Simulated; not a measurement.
## V_O in SnO2 (P4_2/mnm): charge-transition levels and formation energies

Charge states of V_O in SnO2 (P4_2/mnm), set against the band edges. Model: a cell of 72 host atoms with 1 O taken out.

Method: place-levels on r2SCAN runs: charge-transition levels and formation energies with image-charge correction and potential alignment at the atomic sites; PAW set soft_1.

## (1) Starting point

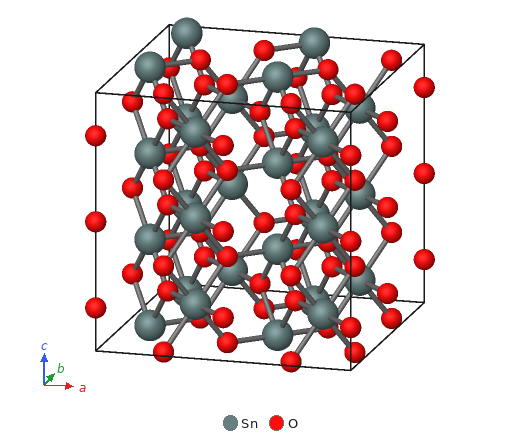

Start, viewed slightly off an axis; tin teal, oxygen red. Bonds to atoms that aren't drawn are left out. Some periodic images of atoms are drawn too.

The cell holds 71 atoms: 24 Sn and 47 O. Cell: a = 9.801 Å, b = 9.801 Å, c = 9.890 Å, α = 90.0°, β = 90.0°, γ = 90.0°. It derives from SnO2 (space group P4_2/mnm). Nearest the centre at fractional (0.403, 0.597, 0.500): Sn25 at 2.12 Å, Sn61 at 2.13 Å, Sn67 at 2.13 Å, O44 at 2.69 Å, O70 at 3.00 Å, O64 at 3.00 Å, O18 at 3.00 Å, O12 at 3.00 Å.

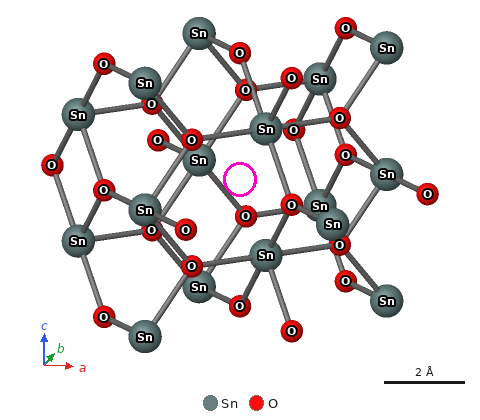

The atoms within 5 Å of the centre. A ring marks the centre wherever it is empty.

Coordinates:

```xyz
71
Lattice="9.8010 0.0000 0.0000 0.0000 9.8010 0.0000 0.0000 0.0000 9.8901" Properties=species:S:1:pos:R:3 pbc="T T T"
Sn    2.4502    2.4502    1.6484
Sn    0.0000    0.0000    0.0000
O     0.9510    3.9495    1.6484
O     3.9495    0.9510    1.6484
O     1.4993    1.4993    0.0000
O     3.4012    3.4012    0.0000
Sn    2.4502    2.4502    4.9451
Sn    0.0000    0.0000    3.2967
O     0.9510    3.9495    4.9451
O     3.9495    0.9510    4.9451
O     1.4993    1.4993    3.2967
O     3.4012    3.4012    3.2967
Sn    2.4502    2.4502    8.2418
Sn    0.0000    0.0000    6.5934
O     0.9510    3.9495    8.2418
O     3.9495    0.9510    8.2418
O     1.4993    1.4993    6.5934
O     3.4012    3.4012    6.5934
Sn    2.4502    7.3507    1.6484
Sn    0.0000    4.9005    0.0000
O     0.9510    8.8500    1.6484
O     3.9495    5.8515    1.6484
O     1.4993    6.3998    0.0000
O     3.4012    8.3017    0.0000
Sn    2.4502    7.3507    4.9451
Sn    0.0000    4.9005    3.2967
O     0.9510    8.8500    4.9451
O     1.4993    6.3998    3.2967
O     3.4012    8.3017    3.2967
Sn    2.4502    7.3507    8.2418
Sn    0.0000    4.9005    6.5934
O     0.9510    8.8500    8.2418
O     3.9495    5.8515    8.2418
O     1.4993    6.3998    6.5934
O     3.4012    8.3017    6.5934
Sn    7.3507    2.4502    1.6484
Sn    4.9005    0.0000    0.0000
O     5.8515    3.9495    1.6484
O     8.8500    0.9510    1.6484
O     6.3998    1.4993    0.0000
O     8.3017    3.4012    0.0000
Sn    7.3507    2.4502    4.9451
Sn    4.9005    0.0000    3.2967
O     5.8515    3.9495    4.9451
O     8.8500    0.9510    4.9451
O     6.3998    1.4993    3.2967
O     8.3017    3.4012    3.2967
Sn    7.3507    2.4502    8.2418
Sn    4.9005    0.0000    6.5934
O     5.8515    3.9495    8.2418
O     8.8500    0.9510    8.2418
O     6.3998    1.4993    6.5934
O     8.3017    3.4012    6.5934
Sn    7.3507    7.3507    1.6484
Sn    4.9005    4.9005    0.0000
O     5.8515    8.8500    1.6484
O     8.8500    5.8515    1.6484
O     6.3998    6.3998    0.0000
O     8.3017    8.3017    0.0000
Sn    7.3507    7.3507    4.9451
Sn    4.9005    4.9005    3.2967
O     5.8515    8.8500    4.9451
O     8.8500    5.8515    4.9451
O     6.3998    6.3998    3.2967
O     8.3017    8.3017    3.2967
Sn    7.3507    7.3507    8.2418
Sn    4.9005    4.9005    6.5934
O     5.8515    8.8500    8.2418
O     8.8500    5.8515    8.2418
O     6.3998    6.3998    6.5934
O     8.3017    8.3017    6.5934
```

The host's dielectric constants go in as inputs: (4.60, 4.60, 4.91) for the electrons alone, (13.48, 13.48, 10.42) with the ions, from a response run on this crystal (DFPT, PBEsol) at that run's own cell.

The relaxed host is scaled by +3.0 % along all axes; the dielectric constants are those of the unstrained host.

The cell's shortest repeat is 9.8 Å.

## (2) What was run first

A transition level is the Fermi level at which two charge states cost the same, so each charge needs its own total energy, at its own relaxed structure.

Random displacements of about 0.05 Å break the site symmetry at the start, so that the relaxation can reach a distorted minimum if there is one. Forces are taken at one point at (¼, ¼, ¼). The cell holds 1 electron more than the neutral one, with a uniform background that keeps it neutral on the whole. The electron count is odd, so at least one spin is unpaired; this run locks the moment at 1 μB.

The sampling was tested on the host first: at the k-points planned (1x1x1 shifted 0.25 0.25 0.25) its energy lies 0.000 eV an atom from the dense-mesh value, under the bound of 0.02 eV set for this test; that bounds the host's error, not the defect's.

One of the inputs; charge, spin and start change from state to state.

Input file qm1_M1.relax/input.yaml:

```yaml
crystal:
  lattice:
    - [4.90048408, 0.0, 0.0]
    - [0.0, 4.90048408, 0.0]
    - [0.0, 0.0, 3.29670191]
  atoms:
    - { symbol: Sn, position: [0.5, 0.5, 0.5] }
    - { symbol: Sn, position: [0.0, 0.0, 0.0] }
    - { symbol: O, position: [0.19405723, 0.80594277, 0.5] }
    - { symbol: O, position: [0.80594277, 0.19405723, 0.5] }
    - { symbol: O, position: [0.30594277, 0.30594277, 0.0] }
    - { symbol: O, position: [0.69405723, 0.69405723, 0.0] }
  supercell: [2, 2, 3]
  defects: [{ vacancy: 27 }]
total_charge: -1
basis:
  ecutwfc: 500
  xc_grid: 2
hamiltonian:
  xc: r2scan
  pseudopotentials: { kind: paw, paw: { folder: soft_1 } }
kpoints:
  mp_grid: { grid: [1, 1, 1], shift: [0.25, 0.25, 0.25] }
magnetization:
  spin_polarized: true
  initial_magnetization: 1
  spin_locking: { lock_magnetization: hard }
scf:
  occupations: { method: fixed }
  max_iter: 100
output:
  forces: true
  charged_corrections: { epsilon: [4.6, 4.6, 4.91], static_epsilon: [13.48, 13.48, 10.42] }
relax:
  f_tol: 0.02
  max_steps: 80
  random_displacement: { amplitude: 0.05, seed: 5725 }
checkpoint:
  write: "../qm1_M1.relax.run"
  compress: false
  write_wavefunctions: true
  write_every: 100000
```

On the command line:

```sh
$ dft run input.yaml --threads 4 --pin off --max-ram 15073MiB --backend cpu --events-out ev --progress --plain --runs-dir out
```

The relaxed structure is kept and the sampling changed to a 2×2×2 shifted mesh.

The run of this state that the levels use, under r2SCAN:

Input file qm1_M1.point/input.yaml:

```yaml
crystal:
  checkpoint: "../qm1_M1.relax.run"
  host: checkpoint
total_charge: -1
basis:
  ecutwfc: 500
  xc_grid: 2
hamiltonian:
  xc: r2scan
  pseudopotentials: { kind: paw, paw: { folder: soft_1 } }
kpoints:
  mp_grid: { grid: [2, 2, 2], shift: [0.5, 0.5, 0.5] }
magnetization:
  spin_polarized: true
  initial_magnetization: 1
  spin_locking: { lock_magnetization: hard }
scf:
  occupations: { method: fermi_dirac, width: 0.01 }
  max_iter: 100
output:
  forces: true
  eigenvalues: true
  charged_corrections:
    epsilon: [4.6, 4.6, 4.91]
    static_epsilon: [13.48, 13.48, 10.42]
    defect_position: [0.402971, 0.597029, 0.5]
  eigenstates: { localisation: true }
  populations: true
  efg: {}
checkpoint:
  read: "../qm1_M1.relax.run"
  write: "../qm1_M1.point.run"
  compress: false
  write_wavefunctions: false
  write_every: 100000
```

Relaxations under r2SCAN at one point at (¼, ¼, ¼); times on 4 threads of Arm Neoverse V2, shared host:

```csv
charge,moment (μB),occupations,outcome,steps,largest displacement against the far atoms (Å),time
−1,1,fixed,converged,7,0.20,6.9 min
0,0,fixed,converged,5,0.20,2.6 min
+1,1,fixed,converged,5,0.26,5.3 min
+2,0,fixed,converged,6,0.30,2.7 min
```

Single points under r2SCAN at a 2×2×2 shifted mesh; times on 4 threads of Arm Neoverse V2, shared host:

| charge | moment (μB) | occupations | outcome | time |
| --- | --- | --- | --- | --- |
| −1 | 1 | fermi-dirac | converged | 6.5 min |
| 0 | 0 | fermi-dirac | converged | 2.6 min |
| +1 | 1 | fermi-dirac | converged | 5.3 min |
| +2 | 0 | fermi-dirac | converged | 2.9 min |

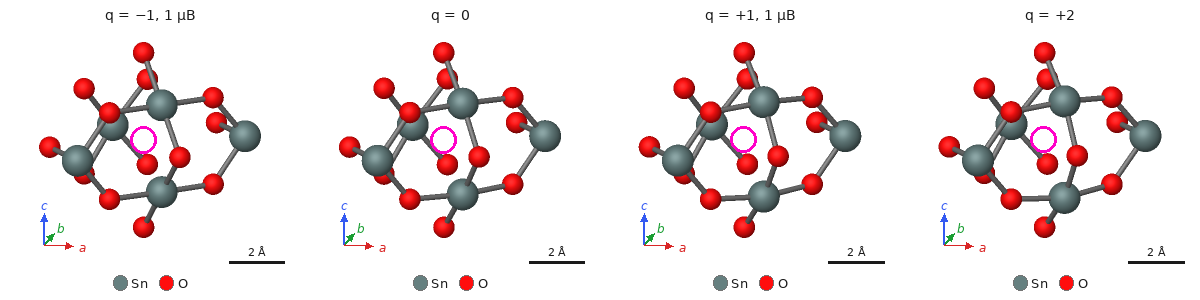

The structures near the centre after relaxation with r2SCAN, by charge. A ring marks the centre wherever it is empty.

Distances (Å) from the ideal centre to the nearest atoms after relaxation with r2SCAN:

```
charge  moment (μB)       1.       2.       3.      4.      5.      6.
    −1            1  Sn 2.15  Sn 2.15  Sn 2.33  O 2.75  O 2.96  O 2.96
     0            0  Sn 2.24  Sn 2.24  Sn 2.32  O 2.68  O 2.96  O 2.96
    +1            1  Sn 2.33  Sn 2.34  Sn 2.38  O 2.59  O 2.94  O 2.95
    +2            0  Sn 2.39  Sn 2.39  Sn 2.42  O 2.51  O 2.93  O 2.93
```

## (3) Placing the levels, r2SCAN

A charged cell interacts with its images and the background, and its potential has another zero than the host's. place-levels removes the first by a point-charge model, screened by the static dielectric constant since the ions have relaxed around the charge, and the second by comparing potentials at atoms far from the defect.

The host is a run of the defect-free crystal in the same cutoffs, grids and k-points, so that basis and sampling errors cancel in part in the differences. The host is run in a cell of 6 atoms on a matching mesh. Its band edges are searched through the zone by a band path, so the gap is smaller than, or equal to, that on the mesh. Chemical potentials are energies per atom of O (O2 molecule), run with the same functional and cutoff.

Input file levels.point.yaml:

```yaml
host:
  run: host.point.run
states: [qm1_M1.point.run, q0.point.run, qp1_M1.point.run, qp2.point.run]
geometry_from:
  qm1_M1.point.run: qm1_M1.relax.run
  q0.point.run: q0.relax.run
  qp1_M1.point.run: qp1_M1.relax.run
  qp2.point.run: qp2.relax.run
  host.point.run: host.relax.run
chemical_potentials:
  O:
    energy: -565.989614
    dataset: <sha256 of the dataset>
epsilon: [4.6, 4.6, 4.91]
static_epsilon: [13.48, 13.48, 10.42]
vertical:
  - { from: qm1_M1.point.run, to: qm1_M1.point_neutral.run }
  - { from: qp1_M1.point.run, to: qp1_M1.point_neutral.run }
  - { from: qp2.point.run, to: qp2.point_neutral.run }
```

On the command line:

```sh
$ dft place-levels levels.point.yaml -- --threads 4 --pin off --max-ram 15073MiB
```

Numbers of over 12 decimals in the logs are rounded to 6 here.

The program printed:

```text
[... repeated set-up lines and file paths are left out, and long positions are rounded to six places ...]
(+2/+1) 0.974 eV above the valence edge (+1.277 eV without the band-filling correction), in the conduction band
(+1/0) 1.144 eV above the valence edge (+1.429 eV without the band-filling correction), in the conduction band
(0/-1) 1.189 eV above the valence edge (+2.453 eV without the band-filling correction), in the conduction band
formation energy of charge +2: +1.299 eV with the Fermi level at the valence edge
formation energy of charge +1: +2.273 eV with the Fermi level at the valence edge
formation energy of charge 0: +3.417 eV with the Fermi level at the valence edge
formation energy of charge -1: +4.606 eV with the Fermi level at the valence edge
vertical -1 to 0: no energy, since no alignment is typed
  the change from vertical[0].from (qm1_M1.point.run) to vertical[0].to (qm1_M1.point_neutral.run): by its potential at epsilon [4.6, 4.6, 4.91] it stands at 0.368 0.632 0.498, with an rms radius of about 5.9 Å (3.4 3.4 3.5 Å across the planes of the cell's [...]
vertical +1 to 0: no energy, since no alignment is typed
  the change from vertical[1].from (qp1_M1.point.run) to vertical[1].to (qp1_M1.point_neutral.run): by its potential at epsilon [4.6, 4.6, 4.91] it stands at 0.426 0.573 0.500, with an rms radius of about 5.2 Å (2.9 2.9 3.1 Å across the planes of the cell's [...]
vertical +2 to 0: no energy, since no alignment is typed
  the change from vertical[2].from (qp2.point.run) to vertical[2].to (qp2.point_neutral.run): by its potential at epsilon [4.6, 4.6, 4.91] it stands at 0.425 0.576 0.500, with an rms radius of about 5.2 Å (3.0 3.0 3.1 Å across the planes of the cell's [...]
  edges by r2scan, gap 0.837 eV; the host is sampled to repeats of 27.72 Å
  the defect's cells are sampled to repeats of 27.72 Å, like sampling
  charge +2: -171674.7293 eV with its correction of +0.388 eV, at epsilon [13.48, 13.48, 10.42], aligned at sites: -0.1399 eV, mean over 39 atomic sites at or beyond 4.90 Å from the host's site at [0.4041, 0.5959, 0.5000] by the defect at [0.4030, 0.5970, [...]
  charge +1: -171665.7896 eV with its correction of +0.095 eV, at epsilon [13.48, 13.48, 10.42], aligned at sites: -0.0718 eV, mean over 39 atomic sites at or beyond 4.90 Å from the host's site at [0.4041, 0.5959, 0.5000] by the defect at [0.4030, 0.5970, [...]
  charge 0: +0.000 eV for its dipole among its images, +0.000 omitted
  charge -1: -171646.5832 eV with its correction of +0.130 eV, at epsilon [13.48, 13.48, 10.42], aligned at sites: +0.0364 eV, mean over 39 atomic sites at or beyond 4.90 Å from the host's site at [0.4041, 0.5959, 0.5000] by the defect at [0.4030, 0.5970, [...]
  of states[3] (qp2.point.run): it parts from the run at its places by a charge that spreads by about 3.1 Å along one vector (1.7 Å or more is wide), by its potential at epsilon [4.6, 4.6, 4.91], taken for that of held ions (one typed too small widens it), [...]
  of states[2] (qp1_M1.point.run): it parts from the run at its places by a charge that spreads by about 3.1 Å along one vector (1.7 Å or more is wide), by its potential at epsilon [4.6, 4.6, 4.91], taken for that of held ions (one typed too small widens it), [...]
  of states[1] (q0.point.run): a band-filling correction moves a carrier to the host's band edge, which changes its energy by -0.588 eV; its displacements don't fall off away from the defect: farther atoms stand 0.028 Å off the host's places. [...]
  of states[0] (qm1_M1.point.run): it parts from the run at its places by a charge that spreads by about 3.5 Å along one vector (1.7 Å or more is wide), by its potential at epsilon [4.6, 4.6, 4.91], taken for that of held ions (one typed too small widens it), [...]
  of vertical[0].from (qm1_M1.point.run): its displacements don't fall off away from the defect: farther atoms stand 0.023 Å off the host's places. [...]
  of vertical[0].to (qm1_M1.point_neutral.run): its displacements don't fall off away from the defect: farther atoms stand 0.023 Å off the host's places. [...]
  of vertical[1].from (qp1_M1.point.run): its displacements don't fall off away from the defect: farther atoms stand 0.041 Å off the host's places. [...]
  of vertical[1].to (qp1_M1.point_neutral.run): its displacements don't fall off away from the defect: farther atoms stand 0.041 Å off the host's places. [...]
  of vertical[2].from (qp2.point.run): its displacements don't fall off away from the defect: farther atoms stand 0.048 Å off the host's places. [...]
  of vertical[2].to (qp2.point_neutral.run): its displacements don't fall off away from the defect: farther atoms stand 0.048 Å off the host's places. [...]
```

Run time: 0.38 s. Hardware: 4 threads of Arm Neoverse V2, shared host.

[end of part 1 of 2]

[Logs are printed without paths, hosts, clocks, repeated set-up lines and the standing remarks that a program may print on its own settings, such as how far it seeks lower states.]

[Hosts, paths, dates, database ids (printed as entryN), source tags and the programs' standing remarks are cut or masked in the printed files.]

[Where a table of states has a column of steps, it counts the stored structures, which are thinned; the runs took as many ionic steps or more.]

[A defect's name tells the site on which it was built; relaxed atoms can leave that site.]

[For some hosts the program warned that the k-mesh of the response run may be too coarse for force constants and the static dielectric constant; such warnings are not shown here.]
